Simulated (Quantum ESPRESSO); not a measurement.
# Vibrational modes of Ca₂Si

Ca₂Si, cubic, space group Fm3̄m (No. 225), a = 7.001 Å. The arrows show how the atoms move in two of the vibrations at the zone centre; half a period later all arrows turn round. Modes computed with LDA in Quantum ESPRESSO (a plane-wave cutoff of 544 eV and 8 × 8 × 8 k-points), at the computed lattice constants.

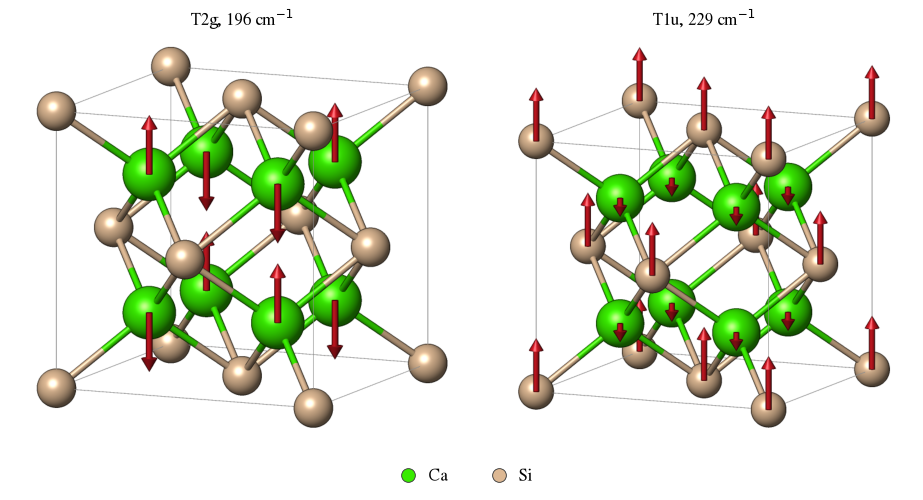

- The T2g mode at 196 cm⁻¹ is threefold, so the motion can also point elsewhere; in it only Ca atoms move. It absorbs no infrared light.
- The T1u mode at 229 cm⁻¹ is threefold, so the motion can also point elsewhere; in it Si has 74 % of the kinetic energy. It absorbs infrared light.
- For polar vibrations these are the transverse frequencies; the longitudinal partner, which the crystal's own electric field lifts, lies higher.

Whether Ca₂Si takes this structure at room conditions isn't tested here.

Wall times in the study that this comes from, which may hold more runs than are used here (LDA, Ca2Si, 3 atoms, k-mesh 8×8×8, cutoff 40 Ry), on shared hosts:

| program | run | hardware | wall time |
| --- | --- | --- | --- |
| Quantum ESPRESSO's pw.x | SCF | 4 MPI ranks of Arm Neoverse V1 | 15 s |
| Quantum ESPRESSO's ph.x | phonons by linear response | 4 MPI ranks of Arm Neoverse V1 | 4.5 min |
| Quantum ESPRESSO's dynmat.x | zone-centre modes, IR and Raman | 1 thread of Arm Neoverse V1 | 0.46 s |

Each time is that of one step. Some steps read the files of earlier runs, which need not all be listed here.

[This study's Quantum ESPRESSO runs used version 7.5.]
